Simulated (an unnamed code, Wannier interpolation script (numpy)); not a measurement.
# ZrCu: Hall response under strain, part 2 of 2

Aim: follow the Hall conductivities of ZrCu as the cell is strained.

unnamed code; LDA, plane waves, spinors with spin–orbit coupling; Wannier interpolation.

So far, spin Hall conductivity: step 4 (Berry-phase sums) 150; step 7 (interpolation on dense meshes) 121.

## (8) SCF on spinors, the unnamed code

Level of this step: LDA plane-wave DFT on spinors with spin-orbit coupling, PAW potentials (unnamed code).

The cell is changed (volume strain -0.060, counted from the unstrained cell), and the chain is run anew.

The cell differs from the one that the last finished run ended in (a 3.316 → 3.186 Å, b 3.316 → 3.186 Å, c 3.316 → 3.186 Å).

Input file input.yaml:

```yaml
crystal:
  lattice:
    - [3.18626472, 0.0, 0.0]
    - [0.0, 3.18626472, 0.0]
    - [0.0, 0.0, 3.18626472]
  atoms:
    - { symbol: Zr, position: [0.5, 0.5, 0.5] }
    - { symbol: Cu, position: [0.0, 0.0, 0.0] }
kpoints:
  mp_grid: { grid: [7, 7, 7] }
  band_path:
    path:
      - [0.0, 0.0, 0.0]
      - [0.0, 0.5, 0.0]
      - [0.5, 0.5, 0.0]
      - [0.0, 0.0, 0.0]
      - [0.5, 0.5, 0.5]
      - [0.0, 0.5, 0.0]
    npoints: 15
scf:
  occupations: { method: fermi_dirac, width: 0.05 }
  n_extra_bands: 23
  max_iter: 120
hamiltonian:
  xc: lda
magnetization:
  noncollinear: true
  spin_orbit: true
output:
  write_bands: true
  eigenvalues: true
checkpoint:
  write: ck
```

Started as:

```console
dft run input.yaml --threads 4 --pin off --max-ram 9216MiB --backend cpu --events-out ev --progress --plain --runs-dir out
```

Numbers of over 12 decimals in the logs are rounded to 6 here.

The log of the run:

```text
[...]
Crystal: 2 atoms, lattice volume = 32.348 Å³
Basis set: ecut = 420 eV, 619 PW (Γ)
Bands: 54, of which v1, the nominal top of the filled ones, is band 31 counted from 1 (30 counted from 0)
Symmetry: 48 space group operations + 48 with time reversal
[...]
k-points: 20 of 343
Projection manifold: j_resolved (fully-relativistic pseudo-atomic orbitals)
[...]
k-point 0: bands = [... 27 lower, 12.9738, 16.0157, 16.0157, 16.0157, 16.0157, 20.3471, 20.3471, 20.3471, ... 19 higher]
  k-point 1: bands = [... 27 lower, 12.9782, 15.9215, 15.9215, 16.0911, 16.0911, 19.3127, 19.3127, 19.4087, ... 19 higher]
  k-point 2: bands = [... 27 lower, 13.0088, 15.6739, 15.6739, 15.7475, 15.7475, 17.9853, 17.9853, 18.0732, ... 19 higher]
  k-point 19: bands = [... 27 lower, 13.3365, 13.9863, 13.9863, 14.0219, 14.0219, 19.5581, 19.5581, 20.8541, ... 19 higher]
[key lines of the parts left out:]
SCF converged after 12 iterations
Magnetization: |M| = 0.0000 μB,  M = (+0.0000, +0.0000, +0.0000) μB
Free energy (F): -10634.580082 eV
Fermi energy:    16.097246 eV
```

It took 4.5 s on 4 threads of Intel Xeon Platinum 8488C (Sapphire Rapids), shared host; peak memory 0.57 GiB.

This step gave:

| Property | Result |
| --- | --- |
| Fermi energy | 16.10 eV |

The run, held to time reversal, converged; its Fermi energy lies at 16.10 eV on this program's zero.

## (9) Overlaps and projections

The Wannier step is made anew for this run.

Trial orbitals: Zr 5s, Zr 5p, Zr 4d, Cu 4s, Cu 4p and Cu 3d (36 spinor functions). The windows are counted from the Fermi energy of the run before: outer to 38.9 eV above it, frozen to 3.0 eV.

input.yaml, the sections that differ from step 8:

```yaml
kpoints:
  mp_grid: { grid: [7, 7, 7] }
checkpoint:
  read: ck
output:
  wannier:
    kmesh: [4, 4, 4]
    projections:
      - { species: Zr, l: s, shell: 5 }
      - { species: Zr, l: p, shell: 5 }
      - { species: Zr, l: d, shell: 4 }
      - { species: Cu, l: s, shell: 4 }
      - { species: Cu, l: p, shell: 4 }
      - { species: Cu, l: d, shell: 3 }
    seedname: w
    disentanglement: { window: [8.48, 55.0], frozen_window: [8.48, 19.1] }
# crystal, scf, hamiltonian, magnetization: as in step 8
```

The log of the run:

```text
[...]
Crystal: 2 atoms, lattice volume = 32.348 Å³
Basis set: ecut = 420 eV, 619 PW (Γ)
Bands: 54, of which v1, the nominal top of the filled ones, is band 31 counted from 1 (30 counted from 0)
Symmetry: 48 space group operations + 48 with time reversal
[...]
k-points: 20 of 343
Projection manifold: j_resolved (fully-relativistic pseudo-atomic orbitals)
[...]
k-point 0: bands = [... 27 lower, 12.9738, 16.0158, 16.0158, 16.0158, 16.0158, 20.3471, 20.3471, 20.3471, ... 19 higher]
  k-point 1: bands = [... 27 lower, 12.9782, 15.9215, 15.9215, 16.0911, 16.0911, 19.3127, 19.3127, 19.4087, ... 19 higher]
  k-point 2: bands = [... 27 lower, 13.0088, 15.6739, 15.6739, 15.7475, 15.7475, 17.9853, 17.9853, 18.0732, ... 19 higher]
  k-point 19: bands = [... 27 lower, 13.3365, 13.9863, 13.9863, 14.0219, 14.0219, 19.5581, 19.5581, 20.8541, ... 19 higher]
[key lines of the parts left out:]
SCF converged after 3 iterations
Magnetization: |M| = 0.0000 μB,  M = (+0.0000, +0.0000, +0.0000) μB
Free energy (F): -10634.580082 eV
Fermi energy:    16.097250 eV
```

Elapsed: 9 s, on 4 threads; peak memory 0.77 GiB.

The run warns that some states missed the solver's threshold; the test on the path below shows whether that reached the model.

The run wrote the overlaps, projections and energies for the next step.

## (10) Berry-phase sums

The script again builds its own model from the overlaps and sums it.

Input file berry.in:

```
seed = w
model = projections
fermi_energy = 16.09725
temperature = 300
threads = 4
electrons = 15
meshes = 24 24 24  52 52 52  80 80 80
reduce_mesh = true
outer_window = 8.48 54.07
frozen_window = 8.48 19.10
subspace_iterations = 15
spread_steps = 150
start = atomic
l_leaves_out = 2 5  # p shells of the metals
broadening = 0.1
bands_file = bands.tsv
path = 0 0 0  0 0.5 0  0.5 0.5 0  0 0 0  0.5 0.5 0.5  0 0.5 0
check_window = 1.5
```

Started as:

```console
python berry.py berry.in
```

The log of the run:

```text
Wannier interpolation of Berry-phase quantities

 bands 86, functions 36, k-points 64 (4 4 4), neighbours 6
 states in the outer window: 64 to 68; frozen: 16 to 22
 subspace: Omega_I = 28.1195 A^2 after 15 iterations; least singular value of the projections 5.73e-02; spread descent 40 steps; share on the trial orbitals 0.9892
 total spread 44.8770 A^2
   n      centre (A)                     spread (A^2)
   1    1.5931    1.5931    1.5931     1.6958
   2    1.5931    1.5931    1.5931     1.6958
   3    1.5931    1.5931    1.5931     2.1888
   4    1.5931    1.5931    1.5931     2.1888
   5    1.5931    1.5931    1.5931     2.1891
   6    1.5931    1.5931    1.5931     2.1891
[...]
sums are averaged over 96 operations of the point group (48 with time reversal)
 Fermi level of the model for 15 electrons at 300 K: 16.1420 eV (+45 meV from the typed one)

 bands on the path within 1.5 eV of the Fermi level: miss against the run's own, r.m.s. 30.9 meV, largest 118 meV (660 levels)
 model ready after 8 s

 anomalous Hall conductivity at the Fermi level (S/cm)
   mesh            T = 0: yz          zx          xy    |  T: yz          zx          xy       seconds   points summed
   24   24   24          0.0         0.0         0.0  |         0.0         0.0         0.0       9.5     13824
   52   52   52          0.0         0.0         0.0  |         0.0         0.0         0.0       3.9      5376
   80   80   80          0.0         0.0         0.0  |         0.0         0.0         0.0      12.5     18304
 mesh 24 24 24: spin Hall z:xy x:yz y:zx     176.9     176.9     176.9; orbital    3856.3    3856.3    3856.3; Nernst   0.000   0.000   0.000
 mesh 52 52 52: spin Hall z:xy x:yz y:zx     178.7     178.7     178.7; orbital    3865.1    3865.1    3865.1; Nernst   0.000   0.000   0.000
 mesh 80 80 80: spin Hall z:xy x:yz y:zx     181.2     181.2     181.2; orbital    3868.0    3868.0    3868.0; Nernst   0.000   0.000   0.000
 largest part removed by the averaging on the shifted mesh 24 24 24 (noise of model and mesh): ahc 0, shc 18, ohc 30

 at the Fermi level, T = 300 K: states below 15.000, density of states 2.826 /eV a cell
[...]
plasma energies xx yy zz (eV):    5.524    5.524    5.524
[...]
spin Hall conductivity ((hbar/e) S/cm); rows current, columns field
   x         0.0        0.0        0.0
             0.0        0.0      181.2
             0.0     -181.2        0.0
   y         0.0        0.0     -181.2
             0.0        0.0        0.0
           181.2        0.0        0.0
   z         0.0      181.2        0.0
          -181.2        0.0        0.0
             0.0        0.0        0.0
 orbital (atom-centred) Hall conductivity ((hbar/e) S/cm); rows current, columns field
   x         0.0        0.0        0.0
             0.0        0.0     3868.0
             0.0    -3868.0        0.0
   y         0.0        0.0    -3868.0
             0.0        0.0        0.0
          3868.0        0.0        0.0
   z         0.0     3868.0        0.0
         -3868.0        0.0        0.0
             0.0        0.0        0.0
[...]
done after 34 s
```

Elapsed: 34 s, on 4 threads; peak memory 0.33 GiB.

Counting electrons on the dense mesh moves the Fermi energy by +45 meV from the typed one; the mesh and smearing of the self-consistent run and the miss of the model all enter. All sums of the script use the moved value.

The model follows the run's bands within 1.5 eV of the Fermi energy to 31 meV r.m.s. and 118 meV at worst, inside the 50 and 400 meV that were set as limits.

On the meshes from coarse to fine the spin Hall component z:xy at 300 K reads 177, 179 and 181 (hbar/e) S/cm. The last step changes it by about 1 %, so at the Fermi energy the sum has settled for this model.

## (11) Side by side

| run | spin Hall conductivity ((hbar/e) S/cm) | miss along the path near the Fermi energy, r.m.s. (eV) | core-minutes |
| --- | --- | --- | --- |
| unstrained | 150 | 0.0304 | 3.0 |
| volume strain +0.060 | 121 | 0.0292 | 3.0 |
| volume strain -0.060 | 181 | 0.0309 | 3.2 |

The runs together, line z:xy. Spin Hall conductivity, z:xy against shift of the Fermi energy, zero at the neutral filling; values in (hbar/e) S/cm:

| shift of the Fermi energy (eV) | unstrained | volume strain +0.060 | volume strain -0.060 |
| --- | --- | --- | --- |
| -1.50 | 173 | 154 | 185 |
| -1.25 | 178 | 163 | 194 |
| -1.00 | 185 | 169 | 202 |
| -0.75 | 197 | 179 | 216 |
| -0.50 | 192 | 177 | 209 |
| -0.25 | 164 | 145 | 188 |
| 0.00 | 150 | 121 | 181 |
| 0.25 | -39.7 | -40.2 | -42 |
| 0.50 | -202 | -214 | -156 |
| 0.75 | -203 | -168 | -160 |
| 1.00 | -146 | -201 | -114 |
| 1.25 | -284 | -328 | -270 |
| 1.50 | -675 | -649 | -421 |

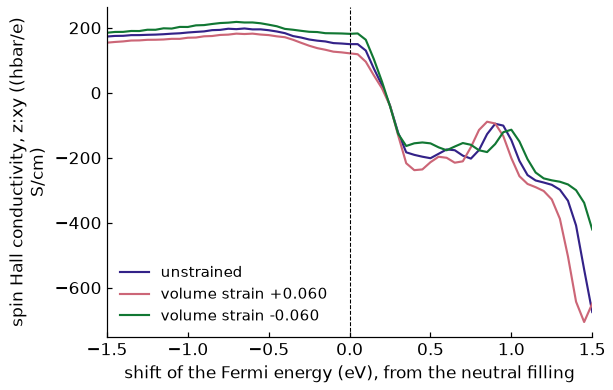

Spin Hall conductivity, z:xy against shift of the Fermi energy.

The three components z:xy, x:yz and y:zx, in (ħ/e) S/cm:

| run | z:xy | x:yz | y:zx |
| --- | --- | --- | --- |
| unstrained | 150 | 150 | 150 |
| volume strain +0.060 | 121 | 121 | 121 |
| volume strain -0.060 | 181 | 181 | 181 |

## (12) Summary of results

| Quantity | Value |
| --- | --- |
| spin Hall conductivity z:xy, unstrained | 150 (hbar/e) S/cm |
| spin Hall conductivity z:xy, volume strain +0.060 | 121 (hbar/e) S/cm |
| spin Hall conductivity z:xy, volume strain -0.060 | 181 (hbar/e) S/cm |

What this shows: The three components, equal by symmetry, span 121 to 181 (ħ/e) S/cm over the 3 runs whose values stand. Atoms moved with the cell and were not relaxed. Only the intrinsic part is computed; wherever there are carriers, scattering adds side-jump and skew parts of either sign. The cell comes from a database of computed structures and need not be a phase that has been made.

[Logs and program files are shortened in this print: banners, set-up blocks, solver, clock and traceback lines can be left out without a mark of their own.]

[Logs are printed without paths, hosts, clocks, repeated set-up lines and the standing remarks that a program may print on its own settings, such as how far it seeks lower states.]

[Hosts, paths, dates, database ids (printed as entryN), source tags and the programs' standing remarks are cut or masked in the printed files.]

[Where a cell is said to come from a database of computed structures, the database is the Materials Project.]

[Lattice constants of own cells that a recipe calls measured were typed without a cited source.]
